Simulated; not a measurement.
# C on a Ag(100) slab cut from the Fm-3m phase: an adsorbate along a line and in height

A grid of calculations on C on a Ag(100) slab cut from the Fm-3m phase (3 atoms of substrate and one adsorbate in a 1 × 1 cell), to see where the energy is lowest and how it rises around there.

Computed with an electronic-structure code (DFT PBE, scalar-relativistic, plane waves, PAW, unless a step's input says otherwise).

### Step 1. The structure to begin with

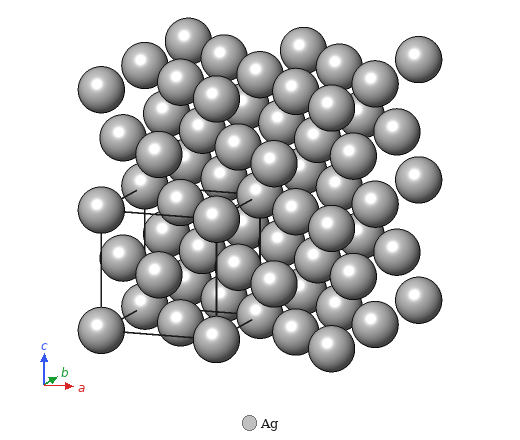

The starting structure, seen slightly off an axis (silver light grey). 2×2×2 cells are drawn. Atoms on the faces are drawn again on the opposite ones. The cell drawn here is the conventional one.

Coordinates:

```
CELL_PARAMETERS angstrom
0.00000 2.04310 2.04310
2.04310 0.00000 2.04310
2.04310 2.04310 0.00000
ATOMIC_POSITIONS crystal
Ag 0.00000 0.00000 0.00000
```

The structure comes from the Crystallography Open Database.

### Step 2. Quick check of gap, pressure and forces

Input file input.yaml:

```yaml
crystal:
  lattice:
    - [0.0, 2.0431, 2.0431]
    - [2.0431, 0.0, 2.0431]
    - [2.0431, 2.0431, 0.0]
  atoms:
    - { symbol: Ag, position: [0.0, 0.0, 0.0] }
basis:
  ecutwfc: 420
kpoints:
  mp_grid: { grid: [8, 8, 8] }
hamiltonian:
  xc: pbe
scf:
  occupations: { method: gaussian, width: 0.1 }
output:
  forces: true
  stress: true
  eigenvalues: true
```

Launch:

```bash
$ dft run input.yaml --threads 1 --pin off --max-ram 3072MiB --backend cpu --events-out ev --progress --plain --runs-dir out
```

Log, shortened:

```text
[...]
SCF converged after 6 iterations
Free energy (F): -7590.513668 eV
[...]
E sigma→0 (E₀):  -7590.512150 eV
Entropy (-TS):   -0.003036 eV (-3.036 meV/atom)
Fermi energy:    17.171861 eV
[...]
--- Forces (eV/Å), atoms counted from 1 ---
  atom   1  Ag    -0.00000000     0.00000000     0.00000000
[...]
--- Stress (GPa, compression-positive) ---
        5.230411       0.000000       0.000000
       -0.000000       5.230411       0.000000
       -0.000000       0.000000       5.230411
  P = ⅓ Tr σ = 5.2304 GPa (52.304 kbar)
--- Band table (eV; the first three rows and the last of 29) ---
  k-point 0: bands = ["-74.5957", "-37.9877", "-37.9877", "-37.9877", "9.5787", "12.5793", "12.5793", "12.5793", "13.6183", "13.6183", "33.2430", "36.8209", "36.8209", "36.8209"]
[...]
```

It took 0.89 s on 1 thread of Arm Neoverse V2, shared host; peak memory 0.24 GiB.

Read-out: pressure 5.2 GPa, largest force 0.00 eV/Å, gap on this mesh none (metal). The gap decides the next run's mesh: 18×18×18 points.

### Step 3. Full relaxation

Edit input.yaml of step 2 so:

```diff
@@ -10,3 +10,3 @@
 kpoints:
-  mp_grid: { grid: [8, 8, 8] }
+  mp_grid: { grid: [18, 18, 18] }
 hamiltonian:
@@ -19 +19,10 @@
   eigenvalues: true
+  write_density: true
+  write_potential: true
+  elf: true
+  volumetric_format: npy
+relax:
+  adjacent_minimum: "off"
+  f_tol: 0.005
+  max_steps: 80
+  cell: { stress_tol: 0.05 }
```

Launch:

```bash
$ dft run input.yaml --threads 1 --pin off --max-ram 3072MiB --backend cpu --events-out ev --progress --plain --runs-dir out
```

Log:

```text
Warning: RAYON_NUM_THREADS=1 ignored (pool sized by the plan → 1); use --threads N
Engine: dft, aarch64-unknown-linux-gnu
Pseudopotentials: kind: paw
Pseudopotential: Ag, paw, valence charge 19, recommended cutoff 420 eV (normal), Ag.paw
Functional definition: PBE
  parameter kappa = 0.804
  parameter beta = 0.06672455060314922
  exchange = pbe_x(kappa = kappa, mu = beta*pi^2/3)
  correlation = pbe_c(beta = beta)
Crystal: 1 atoms, lattice volume = 17.057 Å³
Basis set: ecut = 420 eV, 331 PW (Γ), exchange–correlation on 40×40×40 points (8 copies of the dense FFT grid, shifted against one another)
Bands: 14, of which v1, the nominal top of the filled ones, is band 10 counted from 1 (9 counted from 0)
Symmetry: 48 space group operations
Space group: Fm-3m (ITA 225), of the structure as read, at distance tolerance 2.6e-5 Å
k-points: 195 of 5832
Non-local potential: Ag, projectors of the file, l = 0: 3, l = 1: 2, l = 2: 2, l = 3: 1
PAW form: soft (Blöchl's): semilocal exchange-correlation on the pseudo side does not see the compensation charge
PAW one-centre angular grid: Ag, 590 points (default); XC on 64 Gauss nodes
Initial density: superposition of atomic densities (neutral atoms: chi_scale 0, normalization atom), corrected by the library's trained network
Initial wavefunctions: pseudopotential atomic-orbital guess
Functional: x = pbe(κ = 0.804, μ = 0.2195149727645171), c = pbe(β = 0.06672455060314922)
SCF iter   1: F=—  HF=-7590.545630 eV  |F-HF|=—  |Δ(HF+E_count)|=         —  Δρ=8.30e-4  dr2=1.66e-5  ethr=1.77e-3  ⟨swp⟩=4.6  Hψ=13573  notcnv=0
preconditioner: auto → none  [insulator: Δε(μ)=0.172 eV  Ē_g=16.258 eV  σ=0.100 eV  W_gap=0.67  n_scr=8 (ndim 8)  ℏωp=29.8 eV  f_vac=0.000  D(μ)=0.20/eV (n_scr^D=0)  ε∞_Penn≈4.4]
SCF iter   2: F=—  HF=-7590.545822 eV  |F-HF|=—  |Δ(HF+E_count)|=   1.92e-4  Δρ=4.34e-4  dr2=4.46e-6  ethr=8.74e-8  ⟨swp⟩=2.1  Hψ=6188  notcnv=0
SCF iter   3: F=—  HF=-7590.545857 eV  |F-HF|=—  |Δ(HF+E_count)|=   3.50e-5  Δρ=1.82e-4  dr2=4.30e-6  ethr=2.35e-8  ⟨swp⟩=2.0  Hψ=4517  notcnv=0
iter 4 did not close the SCF: its close was put off for the readings that it lacked (scf_convergence_deferred on its scf_iter line)
SCF iter   4: F=-7590.545857 eV  HF=-7590.545857 eV  |F-HF|=3.06e-8  |Δ(HF+E_count)|=   3.06e-7  Δρ=1.98e-5  dr2=4.77e-8  ethr=2.26e-8  ⟨swp⟩=2.2  Hψ=3701  notcnv=0
iter 5 did not close the SCF: its close was put off for the readings that it lacked (scf_convergence_deferred on its scf_iter line)
SCF iter   5: F=-7590.545857 eV  HF=-7590.545857 eV  |F-HF|=1.02e-9  |Δ(HF+E_count)|=   6.81e-9  Δρ=3.82e-6  dr2=5.96e-10  ethr=2.51e-10  ⟨swp⟩=2.0  Hψ=4028  notcnv=0
SCF iter   6: F=-7590.545857 eV  HF=-7590.545857 eV  |F-HF|=3.55e-11  |Δ(HF+E_count)|=   1.25e-9  Δρ=5.65e-7  dr2=4.59e-11  ethr=3.14e-12  ⟨swp⟩=4.0  Hψ=12201  notcnv=0
SCF 1 converged in 6 iterations: F = -7590.545857 eV  dr2 = 4.59e-11
relax step   1: F+E_penalty+E_count = -7590.54585659 eV  Δ(F+E_penalty+E_count) = +0.000e0 eV  max|allowed force component| = 0.000e0 eV/Å  Δτ_max = 0.0000 Å  P = +4.668 GPa  Ω = 17.057 Å³  (6 SCF iters, dr2 threshold 1.00e-7 eV, accepted)
Crystal: 1 atoms, lattice volume = 18.411 Å³
Basis set: ecut = 420 eV, 339 PW (Γ), exchange–correlation on 40×40×40 points (8 copies of the dense FFT grid, shifted against one another)
Initial density: handed on by an earlier stage of this run
Initial wavefunctions: those handed on with the density
iter 1 solved again at ethr=5.83e-5 eV; its pass at ethr=3.10e-3 eV (dr2=1.11e-2 eV) is discarded
SCF iter   1: F=—  HF=-7590.554385 eV  |F-HF|=—  |Δ(HF+E_count)|=         —  Δρ=7.27e-3  dr2=1.13e-2  ethr=5.83e-5  ⟨swp⟩=1.0  Hψ=18398  notcnv=0
preconditioner: auto → none  [metal: Δε(μ)=0.091 eV  Ē_g=15.581 eV  σ=0.100 eV  W_gap=0.43  n_scr=8 (ndim 8)  ℏωp=28.7 eV  f_vac=0.000  D(μ)=0.24/eV (n_scr^D=0)]
SCF iter   2: F=—  HF=-7590.551906 eV  |F-HF|=—  |Δ(HF+E_count)|=   2.48e-3  Δρ=4.49e-3  dr2=2.09e-3  ethr=5.83e-5  ⟨swp⟩=2.1  Hψ=4075  notcnv=0
SCF iter   3: F=—  HF=-7590.551264 eV  |F-HF|=—  |Δ(HF+E_count)|=   6.42e-4  Δρ=1.15e-3  dr2=1.33e-4  ethr=1.10e-5  ⟨swp⟩=2.3  Hψ=4058  notcnv=0
SCF iter   4: F=—  HF=-7590.551236 eV  |F-HF|=—  |Δ(HF+E_count)|=   2.78e-5  Δρ=9.77e-5  dr2=6.01e-7  ethr=7.01e-7  ⟨swp⟩=1.9  Hψ=3901  notcnv=0
SCF iter   5: F=—  HF=-7590.551222 eV  |F-HF|=—  |Δ(HF+E_count)|=   1.39e-5  Δρ=8.38e-6  dr2=3.92e-9  ethr=5.26e-10  ⟨swp⟩=7.9  Hψ=17317  notcnv=0
SCF iter   6: F=-7590.551222 eV  HF=-7590.551222 eV  |F-HF|=2.73e-12  |Δ(HF+E_count)|=   5.40e-9  Δρ=2.57e-7  dr2=2.84e-12  ethr=2.06e-11  ⟨swp⟩=3.9  Hψ=12669  notcnv=0
SCF 2 converged in 6 iterations: F = -7590.551222 eV  dr2 = 2.84e-12
relax step   2: F+E_penalty+E_count = -7590.55122209 eV  Δ(F+E_penalty+E_count) = -5.365e-3 eV  max|allowed force component| = 0.000e0 eV/Å  Δτ_max = 0.0000 Å  P = -2.626 GPa  Ω = 18.411 Å³  energy of the carried Pulay correction = -5.548e-4 eV  (6 SCF iters, accepted)
Crystal: 1 atoms, lattice volume = 17.899 Å³
iter 1 solved again at ethr=8.51e-6 eV; its pass at ethr=3.10e-3 eV (dr2=1.62e-3 eV) is discarded
SCF iter   1: F=—  HF=-7590.556654 eV  |F-HF|=—  |Δ(HF+E_count)|=         —  Δρ=2.69e-3  dr2=1.48e-3  ethr=8.51e-6  ⟨swp⟩=1.2  Hψ=17647  notcnv=0
preconditioner: auto → none  [insulator: Δε(μ)=0.142 eV  Ē_g=15.757 eV  σ=0.100 eV  W_gap=0.61  n_scr=8 (ndim 8)  ℏωp=29.1 eV  f_vac=0.000  D(μ)=0.21/eV (n_scr^D=0)  ε∞_Penn≈4.4]
SCF iter   2: F=—  HF=-7590.556330 eV  |F-HF|=—  |Δ(HF+E_count)|=   3.25e-4  Δρ=1.61e-3  dr2=2.60e-4  ethr=7.77e-6  ⟨swp⟩=2.2  Hψ=3903  notcnv=0
SCF iter   3: F=—  HF=-7590.556240 eV  |F-HF|=—  |Δ(HF+E_count)|=   8.91e-5  Δρ=4.07e-4  dr2=1.58e-5  ethr=1.37e-6  ⟨swp⟩=2.3  Hψ=4060  notcnv=0
SCF iter   4: F=—  HF=-7590.556241 eV  |F-HF|=—  |Δ(HF+E_count)|=   9.87e-7  Δρ=3.27e-5  dr2=6.44e-8  ethr=5.26e-10  ⟨swp⟩=6.1  Hψ=15178  notcnv=0
SCF iter   5: F=-7590.556242 eV  HF=-7590.556242 eV  |F-HF|=4.55e-10  |Δ(HF+E_count)|=   3.51e-8  Δρ=2.77e-6  dr2=4.00e-10  ethr=3.39e-10  ⟨swp⟩=4.0  Hψ=13003  notcnv=0
SCF 3 converged in 5 iterations: F = -7590.556242 eV  dr2 = 4.00e-10
relax step   3: F+E_penalty+E_count = -7590.55624152 eV  Δ(F+E_penalty+E_count) = -5.019e-3 eV  max|allowed force component| = 0.000e0 eV/Å  Δτ_max = 0.0000 Å  P = -0.313 GPa  Ω = 17.899 Å³  energy of the carried Pulay correction = -3.502e-4 eV  (5 SCF iters, dr2 threshold 1.00e-7 eV, accepted)
Crystal: 1 atoms, lattice volume = 17.832 Å³
iter 1 solved again at ethr=1.06e-7 eV; its pass at ethr=3.10e-3 eV (dr2=2.02e-5 eV) is discarded
SCF iter   1: F=—  HF=-7590.556336 eV  |F-HF|=—  |Δ(HF+E_count)|=         —  Δρ=3.57e-4  dr2=2.59e-5  ethr=1.06e-7  ⟨swp⟩=2.1  Hψ=17150  notcnv=0
preconditioner: auto → none  [insulator: Δε(μ)=0.142 eV  Ē_g=15.815 eV  σ=0.100 eV  W_gap=0.61  n_scr=8 (ndim 8)  ℏωp=29.2 eV  f_vac=0.000  D(μ)=0.21/eV (n_scr^D=0)  ε∞_Penn≈4.4]
SCF iter   2: F=—  HF=-7590.556331 eV  |F-HF|=—  |Δ(HF+E_count)|=   5.14e-6  Δρ=2.15e-4  dr2=4.60e-6  ethr=1.06e-7  ⟨swp⟩=2.1  Hψ=3919  notcnv=0
SCF iter   3: F=—  HF=-7590.556329 eV  |F-HF|=—  |Δ(HF+E_count)|=   1.45e-6  Δρ=5.55e-5  dr2=2.89e-7  ethr=2.42e-8  ⟨swp⟩=2.3  Hψ=4027  notcnv=0
SCF iter   4: F=-7590.556329 eV  HF=-7590.556329 eV  |F-HF|=6.67e-10  |Δ(HF+E_count)|=   5.37e-8  Δρ=4.41e-6  dr2=1.14e-9  ethr=5.26e-10  ⟨swp⟩=6.0  Hψ=12011  notcnv=0
SCF 4 converged in 4 iterations: F = -7590.556329 eV  dr2 = 1.14e-9
relax step   4: F+E_penalty+E_count = -7590.55632904 eV  Δ(F+E_penalty+E_count) = -8.752e-5 eV  max|allowed force component| = 0.000e0 eV/Å  Δτ_max = 0.0000 Å  P = +0.026 GPa  Ω = 17.832 Å³  energy of the carried Pulay correction = -3.230e-4 eV  (4 SCF iters, dr2 threshold 1.00e-7 eV, accepted)
Initial wavefunctions: pseudopotential atomic-orbital guess (no wavefunctions were taken with the density)
iter 1 solved again at ethr=3.68e-9 eV; its pass at ethr=3.10e-3 eV (dr2=6.99e-7 eV) is discarded
SCF iter   1: F=—  HF=-7590.556610 eV  |F-HF|=—  |Δ(HF+E_count)|=         —  Δρ=1.40e-4  dr2=5.09e-7  ethr=3.68e-9  ⟨swp⟩=3.1  Hψ=21229  notcnv=0
preconditioner: auto → none  [insulator: Δε(μ)=0.142 eV  Ē_g=15.818 eV  σ=0.100 eV  W_gap=0.61  n_scr=8 (ndim 8)  ℏωp=29.2 eV  f_vac=0.000  D(μ)=0.21/eV (n_scr^D=0)  ε∞_Penn≈4.4]
SCF iter   2: F=—  HF=-7590.556613 eV  |F-HF|=—  |Δ(HF+E_count)|=   3.31e-6  Δρ=6.45e-5  dr2=1.43e-7  ethr=2.68e-9  ⟨swp⟩=2.9  Hψ=4692  notcnv=0
SCF iter   3: F=—  HF=-7590.556614 eV  |F-HF|=—  |Δ(HF+E_count)|=   7.52e-7  Δρ=2.84e-5  dr2=2.65e-8  ethr=7.54e-10  ⟨swp⟩=2.3  Hψ=3674  notcnv=0
SCF iter   4: F=—  HF=-7590.556614 eV  |F-HF|=—  |Δ(HF+E_count)|=   1.64e-7  Δρ=3.41e-6  dr2=3.88e-10  ethr=1.40e-10  ⟨swp⟩=2.8  Hψ=4519  notcnv=0
SCF iter   5: F=-7590.556614 eV  HF=-7590.556614 eV  |F-HF|=1.82e-12  |Δ(HF+E_count)|=   3.00e-9  Δρ=4.77e-8  dr2=1.08e-13  ethr=1.00e-12  ⟨swp⟩=3.2  Hψ=11107  notcnv=0
SCF 5 converged in 5 iterations: F = -7590.556614 eV  dr2 = 1.08e-13
relax step   5: F+E_penalty+E_count = -7590.55661379 eV  Δ(F+E_penalty+E_count) = -2.848e-4 eV  max|allowed force component| = 0.000e0 eV/Å  Δτ_max = 0.0000 Å  P = +0.007 GPa  Ω = 17.832 Å³  stress off target by 7.26e-3 GPa  SCF on the basis re-selected at this cell (its energy is not comparable with the rows above)  (5 SCF iters)
basis re-selected at this cell: Δ(F+E_penalty+E_count) = -2.848e-4 eV, ΔP = -0.019 GPa vs the last step (what re-selecting the basis moved, of the pressure what is left beyond the Pulay correction that the steps carried, after the strain that the cell walked since its last selection, with what the two solves' SCF thresholds leave and, on support functions, any second-order correction that the steps lacked; it is no measure of the basis error at this ecutwfc). This SCF's stress stands 7.26e-3 GPa from its target on what of the cell is left free (relax.cell.stress_tol is 5.00e-2 GPa) and its largest allowed force component is 0.00e0 eV/Å (relax.f_tol is 5.00e-3 eV/Å): within both
SCF converged after 5 iterations
Free energy (F): -7590.556614 eV
Harris-Foulkes:  -7590.556614 eV  (|F-HF|=1.82e-12)
Internal energy: -7590.555541 eV  (E = F + TS)
E sigma→0 (E₀):  -7590.556077 eV
Entropy (-TS):   -0.001073 eV (-1.073 meV/atom)
Fermi energy:    16.339395 eV
--- Per-component energies (eV) ---
  E_band       = -250.549458
  E_kinetic    = 526.979050
  E_local      = -2263.452709  (includes V_loc(G=0)·N_el)
  E_nonlocal   = 80.040673
  E_hartree    = 1026.053600
  E_xc         = -184.726474
  E_vxc        = -234.701953  (∫ρ·V_xc dr)
  E_paw        = -3902.016232  (= ΣΔE_a)
  E_vpaw       = -411.522057  (= ΣTr[D̂ρ^β])
  E_aug_tail   = 0.000328  (compensation charges beyond the density's cutoff)
  E_ewald      = -2873.433777
  E_smearing   = -0.001073  (= −TS)
  E_closure    = 0.000000  (closes the sum)
  Σ components = -7590.556614   (vs F -7590.556614, Δ=0.00e0)
--- Forces (eV/Å), atoms counted from 1 ---
  atom   1  Ag     0.00000000    -0.00000000     0.00000000
  max |Σ_I F_I| component: 3.70e-32 eV/Å
--- Stress (GPa, compression-positive) ---
        0.007259      -0.000000      -0.000000
       -0.000000       0.007259      -0.000000
        0.000000      -0.000000       0.007259
  P = ⅓ Tr σ = 0.0073 GPa (0.073 kbar)
--- Band table (eV; the first three rows and the last of 195) ---
  k-point 0: bands = ["-75.4803", "-38.8855", "-38.8855", "-38.8855", "8.9118", "11.7416", "11.7416", "11.7416", "12.7008", "12.7008", "32.1625", "35.4876", "35.4876", "35.4876"]
  k-point 1: bands = ["-75.4799", "-38.8897", "-38.8862", "-38.8862", "9.0054", "11.7210", "11.7669", "11.7669", "12.6913", "12.6913", "32.1709", "34.6704", "35.5170", "35.5170"]
  k-point 2: bands = ["-75.4787", "-38.9017", "-38.8880", "-38.8880", "9.2758", "11.6733", "11.8325", "11.8325", "12.6727", "12.6727", "31.8463", "33.3552", "35.5833", "35.5833"]
  k-point 194: bands = ["-75.4621", "-38.9841", "-38.9706", "-38.9392", "10.8992", "11.2609", "11.7522", "12.7429", "13.6332", "21.4971", "22.8259", "23.0289", "24.3773", "37.5560"]
--- Relaxed structure (4 steps of the walk, 4 accepted, 1 SCFs on fresh bases) ---
  F+E_penalty+E_count = -7590.55661379 eV   max|allowed force component| = 0.000e0 eV/Å   (the final SCF, on the basis selected at the relaxed cell)
  cell:  # Å, volume = 17.8321 Å³
    - [9.553822561679232e-35, 2.0735957458779963, 2.0735957458779963]
    - [2.0735957458779963, -8.757670681539296e-35, 2.0735957458779963]
    - [2.0735957458779963, 2.0735957458779963, -9.394592185651245e-35]
  atoms:
    - { symbol: Ag, position: [0.0, 0.0, 0.0] }
```

Run time: 11 s. Hardware: 1 thread of Arm Neoverse V2, shared host; peak memory 0.32 GiB.

Relaxation path:

| step | energy from step 1 (eV/cell) | largest force component (eV/Å) | pressure (GPa) | volume (Å³) |
| --- | --- | --- | --- | --- |
| 1 | 0.0000 | 0.0000 | 4.67 | 17.06 |
| 2 | -0.0054 | 0.0000 | -2.63 | 18.41 |
| 3 | -0.0104 | 0.0000 | -0.31 | 17.90 |
| 4 | -0.0105 | 0.0000 | 0.03 | 17.83 |
| 5 | -0.0108 | 0.0000 | 0.01 | 17.83 |

Step 1 is the start. Step 5 repeats the geometry before it on a plane-wave basis chosen anew for that cell, so its energy need not be comparable with the rows above.

Lengths and angles in the start's conventional setting:

|  | before | after | change |
| --- | --- | --- | --- |
| a (Å) | 4.086 | 4.147 | +1.5 % |
| b (Å) | 4.086 | 4.147 | +1.5 % |
| c (Å) | 4.086 | 4.147 | +1.5 % |
| volume (Å³/atom) | 17.06 | 17.83 | +4.5 % |
| shortest distance (Å) | 2.889 | 2.933 | +1.5 % |
| space group (0.01 Å) | Fm-3m | Fm-3m | same |

The run keeps the 48 symmetry operations of the start, so it could not have lowered the symmetry.

The maps below are laid out on this run's own conventional cell (a, b, c = 4.147, 4.147, 4.147 Å).

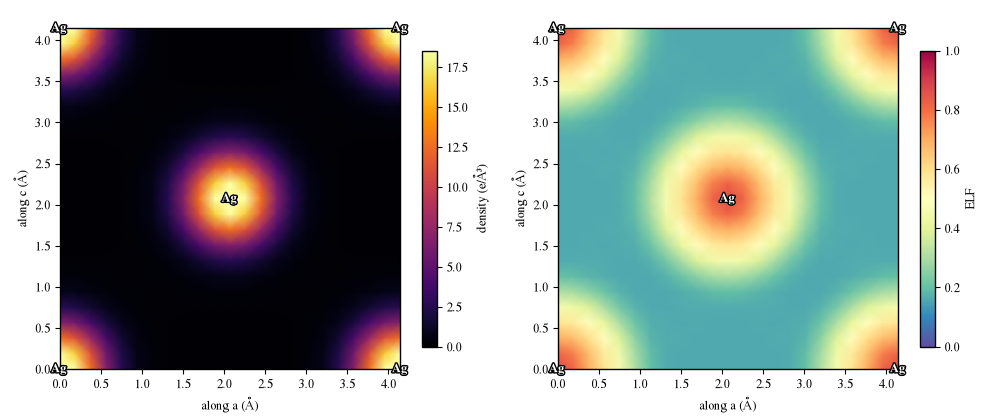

Density (left) and ELF (right) in a lattice plane of the grid's cell (edges 4.15 and 4.15 Å, at 0.000 of the third edge), which holds Ag. Only atoms in the plane are labelled; the density scale stops at 18.55 e/Å³. Both are smooth fields of the valence electrons: close to the nuclei they are not physical.

### Step 4. Clean slab, lower half held

Input file input.yaml:

```yaml
crystal:
  lattice:
    - [2.9325072267, 0.0, 0.0]
    - [0.0, 2.9325072267, 0.0]
    - [0.0, 0.0, 18.1471914918]
  atoms:
    - { symbol: Ag, position: [0.5, 0.5, 0.3857346192] }
    - { symbol: Ag, position: [0.0, 0.0, 0.5] }
    - { symbol: Ag, position: [0.5, 0.5, 0.6142653808] }
basis:
  ecutwfc: 420
kpoints:
  mp_grid: { grid: [10, 10, 1] }
hamiltonian:
  xc: pbe
scf:
  occupations: { method: gaussian, width: 0.1 }
output:
  forces: true
  eigenvalues: true
relax:
  adjacent_minimum: "off"
  f_tol: 0.03
  max_steps: 50
  constraints: [{ sites: [0] }]
efield:
  axis: 3
  dipole_correction: true
  ramp_width: 0.04
```

Launch:

```bash
$ dft run input.yaml --threads 1 --pin off --max-ram 3072MiB --backend cpu --events-out ev --progress --plain --runs-dir out
```

Log, shortened:

```text
Warning: RAYON_NUM_THREADS=1 ignored (pool sized by the plan → 1); use --threads N
[...]
[... 3 set-up lines as earlier in the session ...]
[...]
Crystal: 3 atoms, lattice volume = 156.059 Å³
Basis set: ecut = 420 eV, 2993 PW (Γ), exchange–correlation on 40×40×250 points (8 copies of the dense FFT grid, shifted against one another)
Bands: 35, of which v1, the nominal top of the filled ones, is band 29 counted from 1 (28 counted from 0)
Symmetry: 8 space group operations
k-points: 21 of 100
[...]
SCF iter   1: F=—  HF=-22770.749470 eV  |F-HF|=—  |Δ(HF+E_count)|=         —  Δρ=1.63e-3  dr2=1.07e-2  ethr=1.77e-3  p=0.000 e·Å  D=5.22e-14 V/Å  ΔV_dip=-0.00 eV  dr2_dipole=1.50e-9  V_vac-E_F(+/−)=4.24/4.24 eV  ⟨swp⟩=7.2  Hψ=3191  notcnv=0
[...]
SCF converged after 6 iterations
Free energy (F): -22770.755516 eV
[...]
E sigma→0 (E₀):  -22770.754136 eV
Entropy (-TS):   -0.002762 eV (-0.921 meV/atom)
Fermi energy:    2.783494 eV
Dipole field:    D = -0.000038 V/Å  (p = -0.000033 e·Å, saw-weighted, corrected)
Work function:   Φ+ = 4.3511 eV   Φ− = 4.3505 eV
Levels:          The Fermi level and band energies are counted from a zero that moves with the ramp; work functions are not
[...]
--- Forces (eV/Å), atoms counted from 1 ---
  atom   1  Ag     0.00000000    -0.00000000     0.00018552
  atom   2  Ag    -0.00000000     0.00000000    -0.00040849
  atom   3  Ag     0.00000000     0.00000000     0.00016872
[...]
--- Band table (eV; the first three rows and the last of 21) ---
[...]
--- Relaxed structure (3 steps of the walk, 3 accepted, 0 SCFs on fresh bases) ---
  F+E_penalty+E_count = -22770.75551641 eV   max|allowed force component| = 4.085e-4 eV/Å
  atoms:
    - { symbol: Ag, position: [0.5, 0.5, 0.3857346192000001] }
    - { symbol: Ag, position: [-2.722301551274739e-18, 0.0, 0.4977357852189371] }
    - { symbol: Ag, position: [0.5, 0.5, 0.6097287603534844] }
```

Wall time 25 s (1 thread of Arm Neoverse V2, shared host); peak memory 0.37 GiB.

The steps of the relaxation:

```csv
step,E - E(step 1) (eV/cell),largest force component (eV/Å)
1,0.0000,0.1257
2,-0.0046,0.0476
3,-0.0052,0.0004
```

Step 1 is the start.

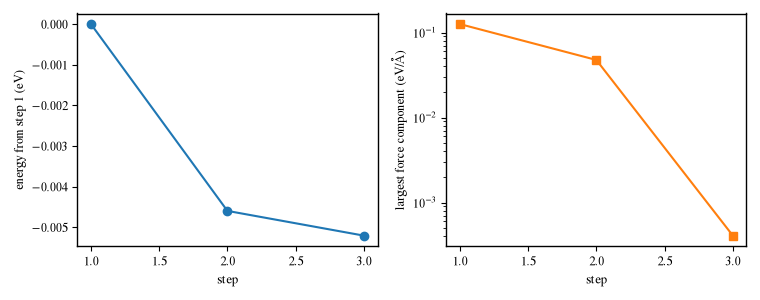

Energy and largest force along the relaxation.

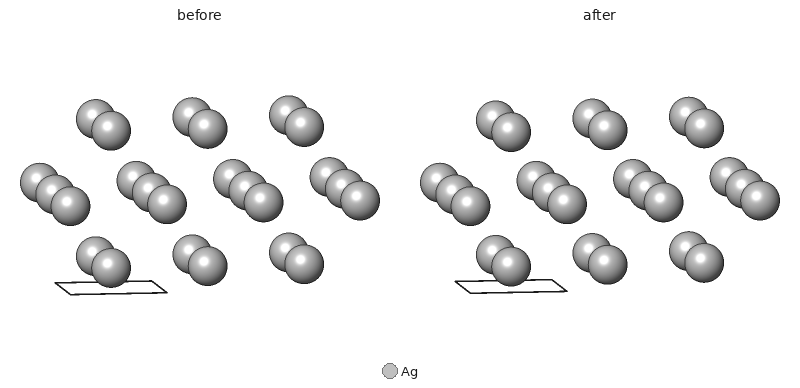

Before and after, at one scale.

The cell repeats along c, and a dipole correction in the vacuum removes the field between the copies.

Atoms 1 (counted from 1; the input counts from 0) are held at their places.

From the log: work function 4.35 eV.

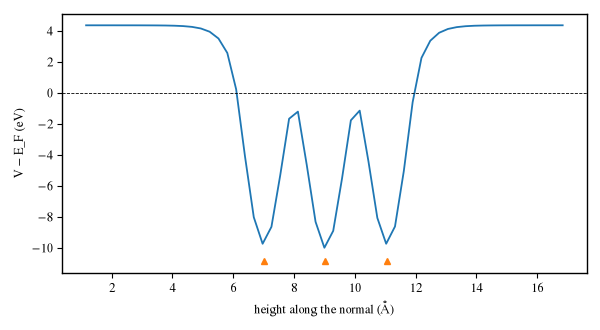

Plane-averaged electrostatic potential energy of an electron across the slab, counted from the Fermi level; triangles mark the atomic planes. The flat parts are the vacuum levels.

(Continued in part 2 of 2.)
